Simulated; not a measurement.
# Single-point calculation of C₆H₁₂O

C₆H₁₂O, computed with RKS B97M-V/def2-TZVP.

Some settings of this run were made unusual or wrong on purpose. The geometry comes from this level: PBE0-D4/def2-TZVP. Figures and captions count atoms from 1; the log counts them from 0 in places.

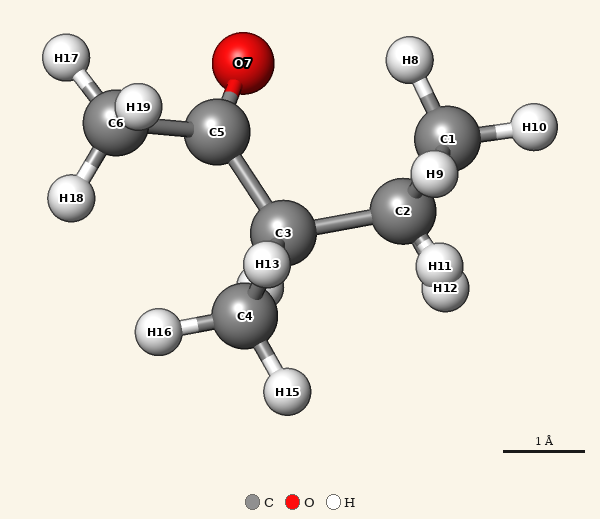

The structure (ball-and-stick view, seen at a tilt; atoms are numbered from 1 in the order of the input). Bond lengths as drawn: C–C 1.50 to 1.53 Å, C–H 0.83 to 1.10 Å, C–O 1.21 Å and H–H 0.31 Å.

Input file:
```yaml
crystal:
  periodic: [false, false, false]
  atoms:
    - {symbol: C, position_ang: [2.260861, 0.053309, 0.375930]}
    - {symbol: C, position_ang: [1.211619, -0.789453, -0.327928]}
    - {symbol: C, position_ang: [-0.212989, -0.444424, 0.079942]}
    - {symbol: C, position_ang: [-1.223386, -1.417710, -0.529587]}
    - {symbol: C, position_ang: [-0.602887, 0.957383, -0.362316]}
    - {symbol: C, position_ang: [-1.534950, 1.713677, 0.543518]}
    - {symbol: O, position_ang: [-0.201134, 1.428534, -1.397750]}
    - {symbol: H, position_ang: [2.144982, 1.111911, 0.132041]}
    - {symbol: H, position_ang: [2.192488, -0.054042, 1.462678]}
    - {symbol: H, position_ang: [3.268986, -0.242525, 0.078313]}
    - {symbol: H, position_ang: [1.432984, -1.550254, -0.066770]}
    - {symbol: H, position_ang: [1.382984, -1.850254, -0.116770]}
    - {symbol: H, position_ang: [-0.302105, -0.493034, 1.172598]}
    - {symbol: H, position_ang: [-1.158173, -1.393706, -1.619797]}
    - {symbol: H, position_ang: [-1.014990, -2.436612, -0.196194]}
    - {symbol: H, position_ang: [-2.250807, -1.176234, -0.246236]}
    - {symbol: H, position_ang: [-1.923070, 2.597486, 0.040298]}
    - {symbol: H, position_ang: [-2.355373, 1.077672, 0.885361]}
    - {symbol: H, position_ang: [-0.980593, 2.020442, 1.436605]}
basis:
  gaussian: {orbitals: def2-TZVP}
hamiltonian: {xc: {name: B97M-V}}
output: {forces: true}
```

Machine: 2 CPU threads, shared host.

Launch command:
```bash
dft run in.yaml --threads 2 --pin off --events-out ev --progress --plain --max-ram 32768MiB --backend cuda --devices 0, --max-vram 18GiB
```

Log:
```
Functional definition: B97M-V
  name "B97M-V"
  cite "Mardirossian & Head-Gordon, J. Chem. Phys. 142, 074111 (2015) doi:10.1063/1.4907719"
  cite "Becke, J. Chem. Phys. 107, 8554 (1997) doi:10.1063/1.475007"
  cite "Vydrov & Van Voorhis, J. Chem. Phys. 133, 244103 (2010) doi:10.1063/1.3521275"
  # Of w^i u^j: cxij and so on, Table III.
  parameter cx00 = 1.000
  parameter cx01 = 1.308
  parameter cx02 = 1.901
  parameter cx10 = 0.416
  parameter cx11 = 3.070
  parameter css00 = 1.000
  parameter css02 = -1.855
  parameter css10 = -5.668
  parameter css32 = -20.497
  parameter css42 = -20.364
  parameter cos00 = 1.000
  parameter cos01 = 1.573
  parameter cos03 = -6.298
  parameter cos10 = 2.535
  parameter cos32 = -6.427
  parameter b = 6.0
  parameter c = 0.01
  gx(w, u) = cx00 + cx01*u + cx02*u^2 + (cx10 + cx11*u)*w
  gss(w, u) = css00 + css02*u^2 + css10*w + (css32*w^3 + css42*w^4)*u^2
  gos(w, u) = cos00 + cos01*u + cos03*u^3 + cos10*w + cos32*w^3*u^2
  exchange = spin_sum(e_x_unif_s*gx(b97_w, b97_u_x))
  correlation = spin_sum(e_c_pw_mod_same_spin*gss(b97_w, b97_u_same))
      + integral(e_c_pw_mod_opposite_spin*gos(b97_w_opposite, b97_u_opposite)) + vv10(b, c)
1759 factors; their error is unknown
mean field evaluation 1: about -8429.5735 eV, gradient 8.6e1 eV
mean field evaluation 2: about -8405.0892 eV, gradient 1.3e2 eV
mean field evaluation 4: about -8446.3527 eV, gradient 1.4e1 eV
mean field evaluation 8: about -8446.7287 eV, gradient 3.8e-1 eV
mean field evaluation 16: about -8446.6671 eV, gradient 4.7e-3 eV
mean field -8446.66709098 eV, -310.4092902370 hartree, gradient 7.6e-5 eV, S^2 0.000000; 0 other end points of the search recorded, 0 dependent functions left out
the calculation of the forces begins
reference -8446.66716107 eV, -310.4092928127 hartree; 28, 28 occupied and 261, 261 virtual orbitals, 1759 factors
Total energy: -8446.66716107 eV, -310.4092928127 hartree
Atom 0 at     2.260861     0.053309     0.375930 Å, force    -0.046372    -0.782070    -0.144954 eV/Å
Atom 1 at     1.211619    -0.789453    -0.327928 Å, force    -5.397652    19.951761    -7.205951 eV/Å
Atom 2 at    -0.212989    -0.444424     0.079942 Å, force     0.800515    -1.062136     0.102272 eV/Å
Atom 3 at    -1.223386    -1.417710    -0.529587 Å, force    -0.134106     0.034131    -0.146802 eV/Å
Atom 4 at    -0.602887     0.957383    -0.362316 Å, force     0.354958     0.129766    -0.419887 eV/Å
Atom 5 at    -1.534950     1.713677     0.543518 Å, force    -0.012555    -0.099548     0.054896 eV/Å
Atom 6 at    -0.201134     1.428534    -1.397750 Å, force    -0.134372    -0.010395     0.238629 eV/Å
Atom 7 at     2.144982     1.111911     0.132041 Å, force    -0.108877    -0.410045    -0.124929 eV/Å
Atom 8 at     2.192488    -0.054042     1.462678 Å, force     0.131762     0.293280     0.318100 eV/Å
Atom 9 at     3.268986    -0.242525     0.078313 Å, force    -0.077825     0.165326     0.039500 eV/Å
Atom 10 at     1.432984    -1.550254    -0.066770 Å, force    22.359408    85.294729    24.595344 eV/Å
Atom 11 at     1.382984    -1.850254    -0.116770 Å, force   -17.556380  -103.560337   -17.767118 eV/Å
Atom 12 at    -0.302105    -0.493034     1.172598 Å, force    -0.378618     0.188461     0.276007 eV/Å
Atom 13 at    -1.158173    -1.393706    -1.619797 Å, force     0.067678     0.016069     0.224206 eV/Å
Atom 14 at    -1.014990    -2.436612    -0.196194 Å, force    -0.093666     0.056732    -0.034365 eV/Å
Atom 15 at    -2.250807    -1.176234    -0.246236 Å, force     0.151233    -0.088511     0.047331 eV/Å
Atom 16 at    -1.923070     2.597486     0.040298 Å, force     0.080529    -0.169323     0.068006 eV/Å
Atom 17 at    -2.355373     1.077672     0.885361 Å, force     0.106542     0.104755    -0.006598 eV/Å
Atom 18 at    -0.980593     2.020442     1.436605 Å, force    -0.112200    -0.052644    -0.113687 eV/Å
Dipole moment:    -0.122423    -0.519632     0.734386 e Å
```

What the run reported:

```csv
quantity,value
outcome,converged
total energy,−8446.6672 eV
SCF solution under orbital rotations,stable
largest force (length of the vector),106.530 eV/Å
dipole moment,4.36 D
wall time,10 s (CPU time 8 s)
peak memory,0.92 GiB
```

What went wrong:

A setting was made wrong on purpose: two atoms are placed far too close. The run converged all the same; its numbers are those of the faulty input and shouldn't be used.

Hardware used: one NVIDIA H100 GPU, with 2 threads of AMD EPYC 7R13. The machine and GPU were shared with other jobs. The program was a development build.
